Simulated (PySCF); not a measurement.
# PhOCF3: NMR shifts in solvents

Aim: compute the NMR shifts of PhOCF3 (`FC(F)(F)Oc1ccccc1`), and see what a dielectric continuum does where one was used.

Computed with PySCF 2.14.0, with density-fitted response routines of our own, on a single molecule, in the gas phase or a continuum. Atoms count from 0, in the outputs and in this text.

**What was measured.**

G. Saielli, R. Bini, A. Bagno, Computational 19F NMR. 2. Organic compounds, RSC Adv. 2014, ESI (exp. from Berger-Braun-Kalinowski 1994 and Everett 1995) reports: 19F shift of F0, F2, F3 against CFCl3 (phase not stated) -58.3 ppm.

The results are compared with them further down.

## (1) The molecule as given

16 atoms, charge 0, multiplicity 1; geometry from: GFN2-xTB.

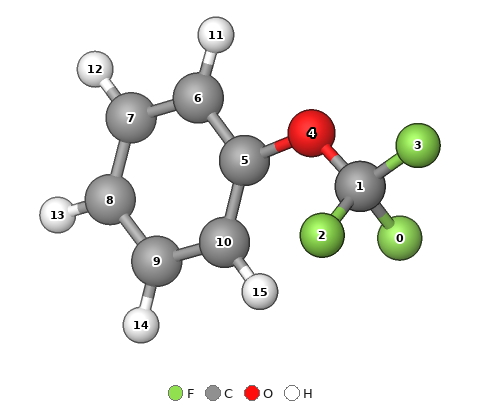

The starting geometry (fluorine green, carbon grey, oxygen red, hydrogen white), atoms numbered; sticks join atoms by distance.

## (2) Relaxing the molecule at PBE0-D3(BJ)/def2-SVP

The job: settings as JSON, then the geometry in Å.

```
{"job": {"xc": "PBE0", "basis": "def2-SVP", "d3": "d3bj", "grid": 1, "kind": "geom"}, "charge": 0, "multiplicity": 1}
F      2.351168    -1.767138     0.659107
C      2.583651    -0.462159     0.422843
F      2.541098     0.131479     1.630577
F      3.841026    -0.371974     0.000583
O      1.792172     0.077355    -0.476766
C      0.397451     0.113900    -0.276488
C     -0.318911     0.709287    -1.304923
C     -1.694342     0.797999    -1.211259
C     -2.350016     0.296285    -0.098067
C     -1.623662    -0.294577     0.918814
C     -0.241982    -0.392251     0.840528
H      0.217313     1.091292    -2.157809
H     -2.253383     1.260146    -2.009861
H     -3.424232     0.366563    -0.024654
H     -2.126484    -0.688721     1.788315
H      0.301534    -0.858542     1.646699
```

Log:

```text
step   0  E = -643.37829770  max force = 0.030685
step   1  E = -643.38071521  max force = 0.017192
step   2  E = -643.38103080  max force = 0.006048
step   3  E = -643.38122995  max force = 0.003480
step   4  E = -643.38125438  max force = 0.003094
step   5  E = -643.38133096  max force = 0.000691
step   6  E = -643.38132307  max force = 0.000989
step   7  E = -643.38133859  max force = 0.000360
optimisation converged
```

Run time: 5.5 min. Hardware: 1 thread, shared host.

Step by step:

```csv
step,energy from step 0 (eV),largest force component (eV/Å)
0,0.0000,1.5779
1,-0.0658,0.8840
2,-0.0744,0.3110
3,-0.0798,0.1789
4,-0.0805,0.1591
5,-0.0825,0.0355
6,-0.0823,0.0509
7,-0.0827,0.0185
```

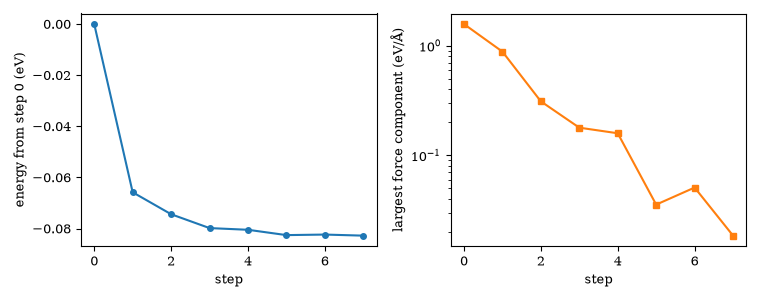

Energy and largest force along the relaxation.

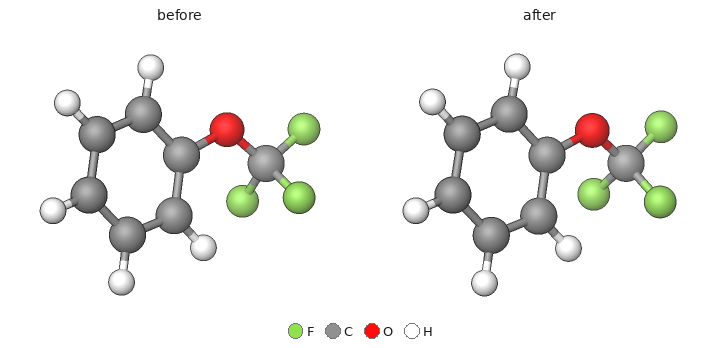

The geometry before (left) and after (right).

Close pairs (by a distance rule), those that changed most:

```
  bond  before (Å)  after (Å)  change (Å)
 C1–O4       1.314      1.343      +0.029
 O4–C5       1.410      1.381      -0.028
 F0–C1       1.346      1.332      -0.015
C6–H11       1.077      1.091      +0.014
C7–H12       1.079      1.092      +0.014
C9–H14       1.079      1.092      +0.013
C8–H13       1.079      1.092      +0.013
 C1–F2       1.346      1.335      -0.012
```

The end geometry stands in the next job.

```
                         at the end point                value
  point group (found at 0.08 Å tolerance)                   C1
rotational constants (GHz, main isotopes)  2.851, 0.679, 0.607
                        dipole moment (D)                 2.00
```

## (3) Shielding tensors: PBE0/pcSseg-1 in chloroform

The job: settings as JSON, then the geometry in Å.

```
{"job": {"kind": "nmr", "xc": "PBE0", "basis": "pcSseg-1", "solvent": "chloroform", "pop": true}, "charge": 0, "multiplicity": 1}
F      2.232445    -1.868324     0.386229
C      2.592071    -0.586172     0.364614
F      2.620342    -0.160423     1.629270
F      3.811661    -0.497593    -0.126842
O      1.784676     0.160010    -0.407377
C      0.415498     0.179564    -0.224965
C     -0.299995     0.791068    -1.252369
C     -1.686041     0.872720    -1.170295
C     -2.357102     0.341514    -0.068963
C     -1.627192    -0.264182     0.950253
C     -0.236451    -0.349135     0.887869
H      0.248420     1.193537    -2.105627
H     -2.244929     1.352006    -1.977215
H     -3.445499     0.400300    -0.005693
H     -2.141798    -0.681215     1.818911
H      0.317287    -0.819221     1.699439
```

Level: GIAO PBE0/pcSseg-1 NMR shielding, non-relativistic, IEF-PCM chloroform.

Log:

```text
coarse grid: 15048 points
cycle   1  E = -643.5085313253  dE =  2.201e+00  |g| = 1.024e+00  |ddm| = 3.932e+00
cycle   2  E = -643.3677088721  dE =  1.408e-01  |g| = 1.431e+00  |ddm| = 1.307e+00
cycle   3  E = -643.6913805700  dE = -3.237e-01  |g| = 7.224e-02  |ddm| = 7.423e-01
cycle   4  E = -643.6918835923  dE = -5.030e-04  |g| = 5.403e-02  |ddm| = 9.463e-02
cycle   5  E = -643.6925124247  dE = -6.288e-04  |g| = 1.120e-02  |ddm| = 4.853e-02
cycle   6  E = -643.6925408943  dE = -2.847e-05  |g| = 3.200e-03  |ddm| = 1.174e-02
cycle   7  E = -643.6925433461  dE = -2.452e-06  |g| = 5.167e-04  |ddm| = 2.838e-03
final grid: 151336 points
cycle   8  E = -643.7844800314  dE = -4.751e-05  |g| = 9.801e-03  |ddm| = 4.660e-02
cycle   9  E = -643.7844655778  dE =  1.445e-05  |g| = 1.347e-02  |ddm| = 1.627e-02
cycle  10  E = -643.7844988441  dE = -3.327e-05  |g| = 1.249e-03  |ddm| = 9.286e-03
cycle  11  E = -643.7844991650  dE = -3.208e-07  |g| = 2.908e-04  |ddm| = 1.171e-03
cycle  12  E = -643.7844991777  dE = -1.272e-08  |g| = 1.098e-04  |ddm| = 2.525e-04
cycle  13  E = -643.7844991799  dE = -2.244e-09  |g| = 3.213e-05  |ddm| = 9.976e-05
cycle  14  E = -643.7844991802  dE = -2.435e-10  |g| = 9.749e-06  |ddm| = 3.318e-05
converged SCF energy = -643.7844991802

GIAO shielding tensors (ppm)
atom      isotropic    diamagn.    paramagn.     s11        s22        s33       span
  0 F      254.245     474.043    -219.799    177.957    228.719    356.057    178.099
  1 C       57.697     239.107    -181.411     53.861     56.912     62.317      8.456
  2 F      245.009     473.716    -228.707    170.580    218.032    346.415    175.835
  3 F      248.283     465.552    -217.268    190.126    201.412    353.312    163.187
  4 O      162.501     400.826    -238.325    135.330    167.383    184.789     49.459
  5 C       29.322     257.205    -227.883    -65.772     43.335    110.404    176.176
  6 C       60.888     252.253    -191.365    -29.402     45.447    166.618    196.020
  7 C       47.906     253.550    -205.644    -61.346     29.830    175.233    236.579
  8 C       54.150     254.117    -199.967    -54.449     38.298    178.601    233.050
  9 C       48.699     253.574    -204.875    -60.502     31.140    175.459    235.961
 10 C       64.987     257.298    -192.311    -21.222     43.175    173.009    194.231
 11 H       23.852      30.688      -6.836     19.657     23.734     28.165      8.509
 12 H       23.503      29.147      -5.644     19.998     24.288     26.223      6.225
 13 H       23.764      29.173      -5.410     20.421     24.777     26.093      5.672
 14 H       23.567      29.908      -6.340     19.894     24.084     26.725      6.831
 15 H       23.769      32.427      -8.659     18.522     22.867     29.917     11.396
```

Run time: 1.8 min. Hardware: 1 thread, shared host.

Shifts follow as δ = σ(reference) − σ, with reference shieldings (ppm) from runs at the same level and on the same kind of geometry: 1H TMS 31.25, 13C TMS 185.2, 19F CFCl3 179.6, 17O H2O 341.0. The references are single molecules in the same continuum, so shifts against H2O, NH3, PH3, H3PO4 or CFCl3 are not on the usual liquid scales and can be off by tens of ppm. Atoms listed in one row are averaged.

```
     atoms                     environment  σ (ppm)  δ (ppm)  measured
        C5  aromatic carbon bearing oxygen     29.3    155.8         –
    C7, C9                     aromatic CH     48.3    136.9         –
        C8                     aromatic CH     54.1    131.0         –
        C1                      CF3 carbon     57.7    127.5         –
   C6, C10                     aromatic CH     62.9    122.2         –
  H12, H14      hydrogen on an aromatic CH    23.54     7.71         –
       H13      hydrogen on an aromatic CH    23.76     7.48         –
  H11, H15      hydrogen on an aromatic CH    23.81     7.44         –
F0, F2, F3       fluorine of an OCF3 group    249.2    -69.6     -58.3
        O4                    ether oxygen    162.5    178.5         –
```

Sources of the measured values: G. Saielli, R. Bini, A. Bagno, Computational 19F NMR. 2. Organic compounds, RSC Adv. 2014, ESI (exp. from Berger-Braun-Kalinowski 1994 and Everett 1995), against CFCl3.

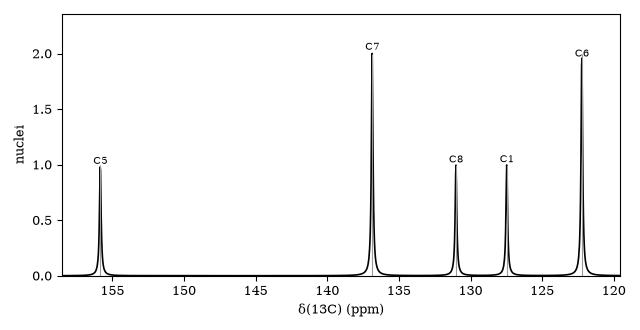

13C lines at the computed shifts, without couplings. Lines are broadened to a width of 0.13 ppm (Lorentzian).

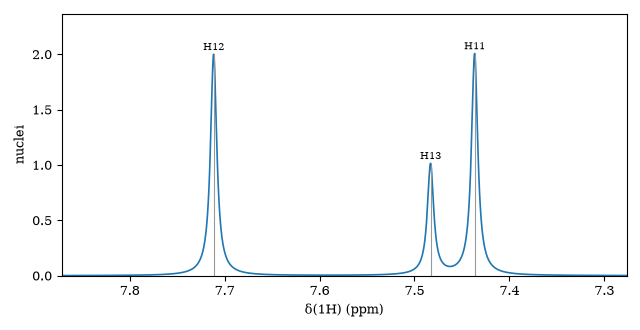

1H lines at the computed shifts, without couplings. Lines are broadened to a width of 0.01 ppm (Lorentzian).

The run also stored atomic charges by several schemes (e):

```csv
atoms,Mulliken,IAO,Hirshfeld,ESP fit
"F0, F2, F3",-0.25,-0.27,-0.09,-0.20
C1,0.96,0.96,0.32,0.75
O4,-0.48,-0.33,-0.13,-0.42
C5,0.15,0.18,0.06,0.47
"C6, C10",-0.10,-0.19,-0.07,-0.35
"C7, C9",-0.09,-0.14,-0.04,-0.07
C8,-0.09,-0.16,-0.05,-0.25
```

Hirshfeld charges:

F0 -0.09; C1 0.32; F2 -0.09; F3 -0.09; O4 -0.13; C5 0.06; C6 -0.06; C7 -0.04; C8 -0.05; C9 -0.04; C10 -0.08; H11 0.06; H12 0.06; H13 0.06; H14 0.06; H15 0.04

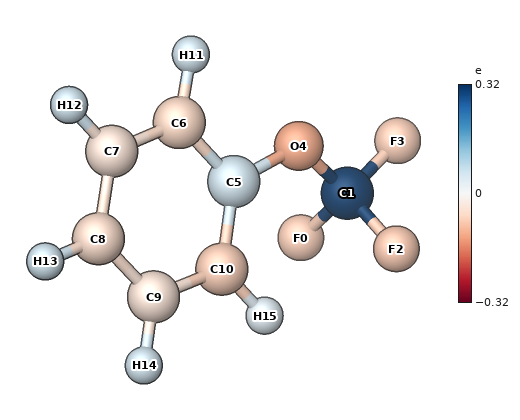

Hirshfeld charges, as colours on the atoms.

Mayer bond orders: F0–C1 1.01, C1–F2 1.00, C1–F3 1.07, C1–O4 1.06, O4–C5 0.89, C5–C6 1.41, C6–C7 1.45, C7–C8 1.42, C8–C9 1.44, C9–C10 1.44, C10–C5 1.38.

Ring of atoms C5, C6, C7, C8, C9, C10: NICS(0) -9.8, NICS(1) -11.4, NICS(1)zz -27.9 ppm (means of both faces).

## (4) NMR shieldings: PBE0/pcSseg-1 in dichloromethane

The job, as its differences from that of step 3:

```diff
@@ -1,2 +1,2 @@
-{"job": {"kind": "nmr", "xc": "PBE0", "basis": "pcSseg-1", "solvent": "chloroform", "pop": true}, "charge": 0, "multiplicity": 1}
+{"job": {"kind": "nmr", "xc": "PBE0", "basis": "pcSseg-1", "solvent": "dichloromethane", "pop": false}, "charge": 0, "multiplicity": 1}
 F      2.232445    -1.868324     0.386229
```

Method: GIAO PBE0/pcSseg-1 NMR shielding, non-relativistic, IEF-PCM dichloromethane.

Log:

```text
coarse grid: 15048 points
cycle   1  E = -643.5096954112  dE =  2.200e+00  |g| = 1.023e+00  |ddm| = 3.931e+00
cycle   2  E = -643.3709452587  dE =  1.388e-01  |g| = 1.426e+00  |ddm| = 1.300e+00
cycle   3  E = -643.6922147471  dE = -3.213e-01  |g| = 7.011e-02  |ddm| = 7.349e-01
cycle   4  E = -643.6927085436  dE = -4.938e-04  |g| = 5.148e-02  |ddm| = 8.919e-02
cycle   5  E = -643.6932686943  dE = -5.602e-04  |g| = 1.069e-02  |ddm| = 4.509e-02
cycle   6  E = -643.6932942234  dE = -2.553e-05  |g| = 3.139e-03  |ddm| = 1.110e-02
cycle   7  E = -643.6932965886  dE = -2.365e-06  |g| = 4.887e-04  |ddm| = 2.793e-03
final grid: 151336 points
cycle   8  E = -643.7852257788  dE = -4.757e-05  |g| = 9.828e-03  |ddm| = 4.675e-02
cycle   9  E = -643.7852115205  dE =  1.426e-05  |g| = 1.347e-02  |ddm| = 1.615e-02
cycle  10  E = -643.7852446878  dE = -3.317e-05  |g| = 1.232e-03  |ddm| = 9.181e-03
cycle  11  E = -643.7852449991  dE = -3.113e-07  |g| = 2.814e-04  |ddm| = 1.132e-03
cycle  12  E = -643.7852450108  dE = -1.165e-08  |g| = 1.061e-04  |ddm| = 2.369e-04
cycle  13  E = -643.7852450128  dE = -2.004e-09  |g| = 2.981e-05  |ddm| = 9.128e-05
cycle  14  E = -643.7852450130  dE = -2.042e-10  |g| = 9.003e-06  |ddm| = 3.054e-05
converged SCF energy = -643.7852450130

GIAO shielding tensors (ppm)
atom      isotropic    diamagn.    paramagn.     s11        s22        s33       span
  0 F      254.361     474.052    -219.690    178.069    228.879    356.136    178.068
  1 C       57.696     239.111    -181.415     53.858     56.893     62.336      8.478
  2 F      245.054     473.720    -228.666    170.592    218.093    346.476    175.884
  3 F      248.479     465.580    -217.101    190.314    201.632    353.490    163.176
  4 O      162.742     400.882    -238.140    135.634    167.506    185.085     49.451
  5 C       29.385     257.319    -227.934    -65.795     43.667    110.284    176.079
  6 C       60.885     252.203    -191.318    -29.340     45.204    166.791    196.130
  7 C       47.745     253.504    -205.759    -61.455     29.232    175.459    236.915
  8 C       53.963     254.113    -200.151    -54.689     37.721    178.856    233.545
  9 C       48.554     253.527    -204.972    -60.584     30.558    175.688    236.272
 10 C       65.010     257.275    -192.265    -21.117     42.987    173.160    194.277
 11 H       23.819      30.651      -6.832     19.611     23.713     28.133      8.522
 12 H       23.458      29.119      -5.660     19.941     24.258     26.177      6.236
 13 H       23.718      29.160      -5.441     20.368     24.743     26.044      5.676
 14 H       23.523      29.876      -6.353     19.836     24.054     26.679      6.843
 15 H       23.739      32.392      -8.653     18.484     22.858     29.875     11.391
```

Wall time 97 s (1 thread, shared host).

Key values: δ C5 155.9, C7 137.2, C8 131.4, C1 127.6, H12 7.75, H13 7.52 ppm (means over like atoms).

(Continued in part 2 of 2.)
